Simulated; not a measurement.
**Single-point calculation of SiO$_{2}$**

The run: single-point calculation of SiO$_{2}$ (Pnnm, 24 atoms in the cell). Method and program: DFT LDA, scalar-relativistic, plane waves, PAW, no spin polarisation.

The structure derives from a Materials Project entry. Figures and captions count atoms from 1; the log counts them from 0 in places.

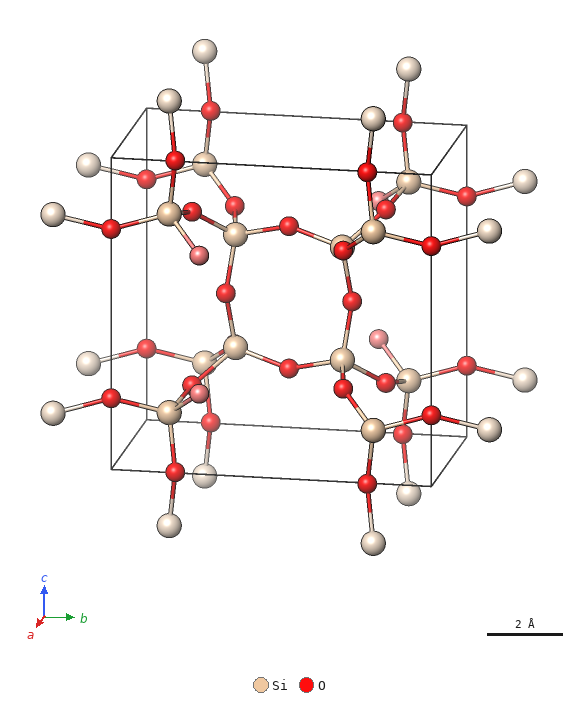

Fig. 1: The input geometry (ball-and-stick view of the cell of the calculation, seen slightly off an axis; neighbours outside the cell are drawn fainter). An atom can appear more than once, as a periodic image. Near neighbours in the periodic cell (some may lie outside the picture): Si has 4 O at 1.61 Å; O has 2 Si at 1.61 Å.

## Key numbers

- outcome: converged
- space group (tolerance 0.01 Å): Pnnm (58)
- electrons treated: 128
- free energy: −13781.3818 eV
- Fermi energy: 3.038 eV
- gap on the k-point mesh: 5.50 eV
- pressure: −1.38 GPa
- largest force (length of the vector): 0.096 eV/Å
- hardware: 4 threads of Intel Xeon @ 2.50GHz (Skylake/Cascade Lake), 189 GiB of memory available, shared host
- wall time: 17 s (CPU time 60 s)
- peak memory: 1.1 GiB

## Input
```yaml
crystal:
  lattice:
    - [4.95800694, 0.0, 0.0]
    - [0.0, 8.74132278, 0.0]
    - [0.0, 0.0, 8.67864274]
  atoms:
    - { symbol: Si, position: [0.93371437, 0.17405478, 0.18125693] }
    - { symbol: Si, position: [0.06628563, 0.82594522, 0.18125693] }
    - { symbol: Si, position: [0.43371437, 0.32594522, 0.31874307] }
    - { symbol: Si, position: [0.93371437, 0.17405478, 0.81874307] }
    - { symbol: Si, position: [0.06628563, 0.82594522, 0.81874307] }
    - { symbol: Si, position: [0.43371437, 0.32594522, 0.68125693] }
    - { symbol: Si, position: [0.56628563, 0.67405478, 0.31874307] }
    - { symbol: Si, position: [0.56628563, 0.67405478, 0.68125693] }
    - { symbol: O, position: [0.01355129, 0.8012656, 0.0] }
    - { symbol: O, position: [0.5, 0.5, 0.27156622] }
    - { symbol: O, position: [0.51355129, 0.6987344, 0.5] }
    - { symbol: O, position: [0.98644871, 0.1987344, 0.0] }
    - { symbol: O, position: [0.12317522, 0.28894736, 0.72160604] }
    - { symbol: O, position: [0.87682478, 0.71105264, 0.72160604] }
    - { symbol: O, position: [0.0, 0.0, 0.77156622] }
    - { symbol: O, position: [0.62317522, 0.21105264, 0.22160604] }
    - { symbol: O, position: [0.37682478, 0.78894736, 0.22160604] }
    - { symbol: O, position: [0.5, 0.5, 0.72843378] }
    - { symbol: O, position: [0.37682478, 0.78894736, 0.77839396] }
    - { symbol: O, position: [0.12317522, 0.28894736, 0.27839396] }
    - { symbol: O, position: [0.62317522, 0.21105264, 0.77839396] }
    - { symbol: O, position: [0.48644871, 0.3012656, 0.5] }
    - { symbol: O, position: [0.0, 0.0, 0.22843378] }
    - { symbol: O, position: [0.87682478, 0.71105264, 0.27839396] }
basis:
  ecutwfc: 420
kpoints:
  mp_grid: { grid: [4, 2, 2] }
hamiltonian:
  xc: lda
scf:
  occupations: { method: gaussian, width: 0.1 }
output:
  forces: true
  stress: true
  eigenvalues: true
```

Launched with:
```bash
dft run input.yaml --threads 4 --pin off --max-ram 10240MiB --backend cpu --events-out ev --progress --plain --runs-dir out
```

## The program's output
```
Engine: dft, x86_64-unknown-linux-gnu
Pseudopotentials: kind: paw
Pseudopotential: Si, paw, valence charge 4, recommended cutoff 420 eV (normal), Si.paw
Pseudopotential: O, paw, valence charge 6, recommended cutoff 420 eV (normal), O.paw
Functional definition: SPW92
  exchange = slater_x
  correlation = pw_c
Crystal: 24 atoms, lattice volume = 376.128 Å³
Basis set: ecut = 420 eV, 7373 PW (Γ)
Bands: 88, of which v1, the nominal top of the filled ones, is band 64 counted from 1 (63 counted from 0)
Symmetry: 8 space group operations
Space group: Pnnm (ITA 58), of the structure as read, at distance tolerance 7.2e-5 Å
k-points: 12 of 16
Non-local potential: Si, projectors of the file, l = 0: 2, l = 1: 2, l = 2: 2
Non-local potential: O, projectors of the file, l = 0: 2, l = 1: 2, l = 2: 1
PAW form: soft (Blöchl's): semilocal exchange-correlation on the pseudo side does not see the compensation charge
PAW frozen core: Si, regenerated for the run's functional, and the local potential with it (the file was generated under x = pbe(κ = 0.804, μ = 0.2195149727645171), c = pbe(β = 0.06672455060314922))
PAW frozen core: O, regenerated for the run's functional, and the local potential with it (the file was generated under x = pbe(κ = 0.804, μ = 0.2195149727645171), c = pbe(β = 0.06672455060314922))
PAW one-centre angular grid: Si, 110 points (default); XC on 64 Gauss nodes
PAW one-centre angular grid: O, 110 points (default); XC on 64 Gauss nodes
Initial density: superposition of atomic densities (neutral atoms: chi_scale 0, normalization atom), corrected by the library's trained network
Initial wavefunctions: pseudopotential atomic-orbital guess
Functional: x = slater, c = lda
SCF iter   1: F=—  HF=-13781.520007 eV  |F-HF|=—  |Δ(HF+E_count)|=         —  Δρ=1.19e-2  dr2=4.76e-1  ethr=1.77e-3  ⟨swp⟩=7.7  Hψ=5603  notcnv=0  defer=21
preconditioner: auto → Resta (q_TF=auto, 2.280 Å⁻¹)  ε∞=2.8  [insulator: Δε(μ)=5.326 eV  Ē_g=16.237 eV  σ=0.100 eV  W_gap=1.00  n_scr=74 (ndim 8)  ℏωp=21.7 eV  f_vac=0.282  D(μ)=0.00/eV (n_scr^D=0)  ε∞_Penn≈2.8]
SCF iter   2: F=—  HF=-13781.386228 eV  |F-HF|=—  |Δ(HF+E_count)|=   1.34e-1  Δρ=3.26e-3  dr2=1.29e-2  ethr=3.72e-4  ⟨swp⟩=2.0  Hψ=1860  notcnv=0  defer=223
SCF iter   3: F=—  HF=-13781.382884 eV  |F-HF|=—  |Δ(HF+E_count)|=   3.34e-3  Δρ=1.41e-3  dr2=4.32e-3  ethr=1.01e-5  ⟨swp⟩=2.2  Hψ=1433  notcnv=0  defer=56
automatic band count: iteration 3 solves 74 bands in place of 88: the levels show a gap, and the empty bands left out lie too high to hold charge; the band table lists the bands solved (type scf.n_extra_bands for more)
SCF iter   4: F=—  HF=-13781.382076 eV  |F-HF|=—  |Δ(HF+E_count)|=   8.07e-4  Δρ=6.25e-4  dr2=9.25e-4  ethr=3.37e-6  ⟨swp⟩=1.0  Hψ=829  notcnv=0  defer=56
SCF iter   5: F=—  HF=-13781.381901 eV  |F-HF|=—  |Δ(HF+E_count)|=   1.76e-4  Δρ=1.68e-4  dr2=9.51e-5  ethr=7.22e-7  ⟨swp⟩=2.6  Hψ=1536  notcnv=0  defer=56
SCF iter   6: F=—  HF=-13781.381845 eV  |F-HF|=—  |Δ(HF+E_count)|=   5.62e-5  Δρ=2.08e-5  dr2=2.55e-6  ethr=7.43e-8  ⟨swp⟩=2.0  Hψ=1314  notcnv=0  defer=56
SCF iter   7: F=—  HF=-13781.381849 eV  |F-HF|=—  |Δ(HF+E_count)|=   4.81e-6  Δρ=4.35e-6  dr2=1.08e-7  ethr=1.99e-9  ⟨swp⟩=2.0  Hψ=1345  notcnv=0  defer=56
SCF iter   8: F=-13781.381850 eV  HF=-13781.381850 eV  |F-HF|=5.24e-9  |Δ(HF+E_count)|=   2.76e-7  Δρ=1.92e-6  dr2=1.41e-8  ethr=7.81e-11  ⟨swp⟩=12.1  Hψ=4007  notcnv=0
SCF 1 converged in 8 iterations: F = -13781.381850 eV  dr2 = 1.41e-8
  greatest PAW one-centre occupation: 0.857 electrons in one spin orbital (limit 2), on the O atom at site 23 (counted from 0), in its partial waves of l = 0
SCF converged after 8 iterations
Free energy (F): -13781.381850 eV
Harris-Foulkes:  -13781.381850 eV  (|F-HF|=5.24e-9)
Internal energy: -13781.381850 eV  (E = F + TS)
E sigma→0 (E₀):  -13781.381850 eV
Fermi energy:    3.038154 eV
--- Per-component energies (eV) ---
  E_band       = -841.611174
  E_kinetic    = 3202.438826
  E_local      = -10046.448532  (includes V_loc(G=0)·N_el)
  E_nonlocal   = 1003.591826
  E_hartree    = 3756.333370
  E_xc         = -1604.578826
  E_vxc        = -1877.596573  (∫ρ·V_xc dr)
  E_paw        = -6264.591532  (= ΣΔE_a)
  E_vpaw       = -636.306626  (= ΣTr[D̂ρ^β])
  E_aug_tail   = 0.042603  (compensation charges beyond the density's cutoff)
  E_ewald      = -3830.394974
  E_core_change = 2.225390  (= ΣΔE_core)
  E_smearing   = -0.000000  (= −TS)
  E_closure    = -0.000000  (closes the sum)
  Σ components = -13781.381850   (vs F -13781.381850, Δ=0.00e0)
--- Forces (eV/Å), atoms counted from 1 ---
  atom   1  Si     0.02914239     0.00019744    -0.02125633
  atom   2  Si    -0.02914239    -0.00019744    -0.02125633
  atom   3  Si     0.02914239    -0.00019744     0.02125633
  atom   4  Si     0.02914239     0.00019744     0.02125633
  atom   5  Si    -0.02914239    -0.00019744     0.02125633
  atom   6  Si     0.02914239    -0.00019744    -0.02125633
  atom   7  Si    -0.02914239     0.00019744     0.02125633
  atom   8  Si    -0.02914239     0.00019744    -0.02125633
  atom   9  O      0.05442844     0.04103245     0.00000000
  atom  10  O      0.00000000     0.00000000     0.05075306
  atom  11  O      0.05442844    -0.04103245    -0.00000000
  atom  12  O     -0.05442844    -0.04103245    -0.00000000
  atom  13  O      0.04564770    -0.06161057     0.05810642
  atom  14  O     -0.04564770     0.06161057     0.05810642
  atom  15  O      0.00000000     0.00000000     0.05075306
  atom  16  O      0.04564770     0.06161057     0.05810642
  atom  17  O     -0.04564770    -0.06161057     0.05810642
  atom  18  O      0.00000000    -0.00000000    -0.05075306
  atom  19  O     -0.04564770    -0.06161057    -0.05810642
  atom  20  O      0.04564770    -0.06161057    -0.05810642
  atom  21  O      0.04564770     0.06161057    -0.05810642
  atom  22  O     -0.05442844     0.04103245     0.00000000
  atom  23  O      0.00000000    -0.00000000    -0.05075306
  atom  24  O     -0.04564770     0.06161057    -0.05810642
  max |Σ_I F_I| component: 2.78e-17 eV/Å
--- Stress (GPa, compression-positive) ---
       -1.450208       0.000000       0.000000
        0.000000      -1.344632      -0.000000
        0.000000      -0.000000      -1.354661
  P = ⅓ Tr σ = -1.3832 GPa (-13.832 kbar)
--- Band table (eV; the first three rows and the last of 12) ---
  k-point 0: bands = ["-18.8990", "-18.4590", "-18.4535", "-17.9965", "-17.9960", "-17.3963", "-17.3872", "-16.7932", "-16.7548", "-16.7338", "-16.7320", "-16.7315", "-16.7283", "-16.7170", "-16.7120", "-16.7103", "-9.2777", "-8.2341", "-8.1969", "-7.0836", "-7.0164", "-6.2156", "-6.0537", "-5.5231", "-5.4206", "-5.4013", "-5.3656", "-5.1800", "-5.1744", "-5.0709", "-4.8659", "-4.8303", "-3.0020", "-2.9770", "-2.6766", "-2.6489", "-2.5393", "-2.4868", "-2.1710", "-1.9799", "-1.9592", "-1.9198", "-1.7887", "-1.6215", "-1.5737", "-1.5355", "-1.5340", "-1.4953", "-1.4048", "-1.3553", "-1.1923", "-1.1280", "-1.1091", "-0.9356", "-0.8473", "-0.6830", "-0.5486", "-0.5154", "-0.4992", "-0.2139", "-0.0723", "-0.0215", "0.1610", "0.2386", "5.7855", "8.0323", "8.0497", "8.1874", "8.5720", "9.0435", "9.2268", "9.3938", "9.4539", "9.5921"]
  k-point 1: bands = ["-18.7384", "-18.7384", "-18.2824", "-18.2824", "-17.6418", "-17.6418", "-17.0060", "-17.0060", "-16.7655", "-16.7655", "-16.7300", "-16.7300", "-16.7218", "-16.7218", "-16.7183", "-16.7183", "-8.8456", "-8.8456", "-7.7677", "-7.7677", "-6.4912", "-6.4912", "-5.6932", "-5.6932", "-5.3577", "-5.3577", "-5.2172", "-5.2172", "-5.1014", "-5.1014", "-5.0103", "-5.0103", "-2.9668", "-2.9668", "-2.5156", "-2.5156", "-2.2777", "-2.2777", "-2.1986", "-2.1986", "-2.0718", "-2.0718", "-1.7790", "-1.7790", "-1.7079", "-1.7079", "-1.5152", "-1.5152", "-1.3943", "-1.3943", "-1.2504", "-1.2504", "-0.9067", "-0.9067", "-0.7754", "-0.7754", "-0.3808", "-0.3808", "-0.3251", "-0.3251", "-0.0351", "-0.0351", "0.0987", "0.0987", "6.5602", "6.5602", "8.5748", "8.5748", "8.5999", "8.5999", "9.3592", "9.3592", "9.4324", "9.4324"]
  k-point 2: bands = ["-18.7372", "-18.7372", "-18.2867", "-18.2867", "-17.6357", "-17.6357", "-17.0084", "-17.0084", "-16.7593", "-16.7593", "-16.7383", "-16.7383", "-16.7278", "-16.7278", "-16.7111", "-16.7111", "-8.8266", "-8.8266", "-7.7799", "-7.7799", "-6.5594", "-6.5594", "-5.5913", "-5.5913", "-5.4220", "-5.4220", "-5.2896", "-5.2896", "-5.0727", "-5.0727", "-4.9223", "-4.9223", "-2.9631", "-2.9631", "-2.6257", "-2.6257", "-2.2478", "-2.2478", "-2.1762", "-2.1762", "-2.0195", "-2.0195", "-1.7201", "-1.7201", "-1.6654", "-1.6654", "-1.5611", "-1.5611", "-1.3879", "-1.3879", "-1.1643", "-1.1643", "-1.1291", "-1.1291", "-0.5947", "-0.5947", "-0.4087", "-0.4087", "-0.3512", "-0.3512", "-0.1704", "-0.1704", "0.1373", "0.1373", "6.5497", "6.5497", "8.6640", "8.6640", "8.6693", "8.6693", "9.3671", "9.3671", "9.6532", "9.6532"]
  k-point 11: bands = ["-18.4397", "-18.4397", "-17.9423", "-17.9423", "-17.9419", "-17.9419", "-17.4399", "-17.4399", "-16.7950", "-16.7950", "-16.7634", "-16.7634", "-16.7599", "-16.7599", "-16.7315", "-16.7315", "-8.2496", "-8.2496", "-7.2623", "-7.2623", "-7.2270", "-7.2270", "-5.8828", "-5.8828", "-5.2792", "-5.2792", "-4.9615", "-4.9615", "-4.8354", "-4.8354", "-4.6946", "-4.6946", "-2.9279", "-2.9279", "-2.7798", "-2.7798", "-2.5256", "-2.5256", "-2.5048", "-2.5048", "-2.0502", "-2.0502", "-1.8924", "-1.8924", "-1.7543", "-1.7543", "-1.7066", "-1.7066", "-1.5373", "-1.5373", "-1.2328", "-1.2328", "-1.1017", "-1.1017", "-0.6602", "-0.6602", "-0.4187", "-0.4187", "-0.3397", "-0.3397", "-0.0910", "-0.0910", "0.0429", "0.0429", "8.3978", "8.3978", "8.5504", "8.5504", "8.6488", "8.6488", "8.7890", "8.7890", "9.6744", "9.6744"]
```

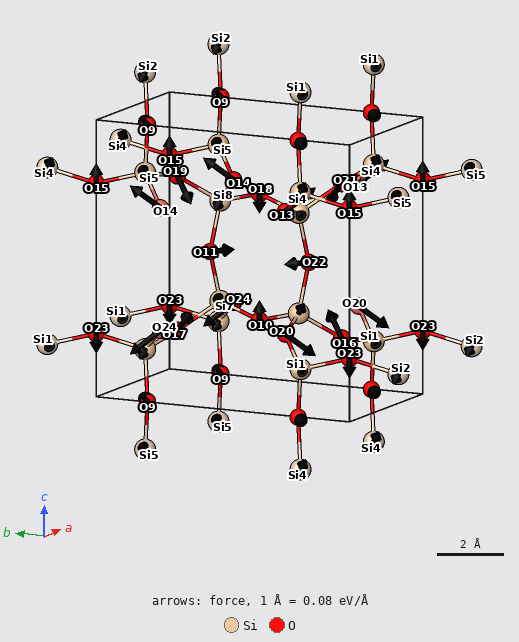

Fig. 2: Forces on the atoms as black arrows (ball-and-stick view of the cell of the calculation, seen at an oblique angle; neighbours outside the cell are drawn fainter; atoms are numbered from 1 in the order of the input). The largest act on O13, O14, O16, O17, O19, O20 and 2 more (0.10 eV/Å); O9, O11, O12, O22 (0.07 eV/Å); O10, O15, O18, O23 (0.05 eV/Å); all 8 Si atoms (0.04 eV/Å). The geometry is not a stationary point of this energy.

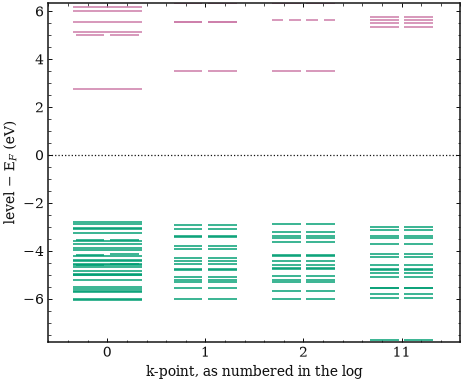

Fig. 3: Kohn–Sham levels near the Fermi level (dotted) at the few k-points that the log prints; levels within 0.02 eV of each other stand side by side. Among these points the highest filled and lowest empty levels are 5.55 eV apart; the gap on the full mesh, 5.50 eV, has an edge at a point that isn't printed.
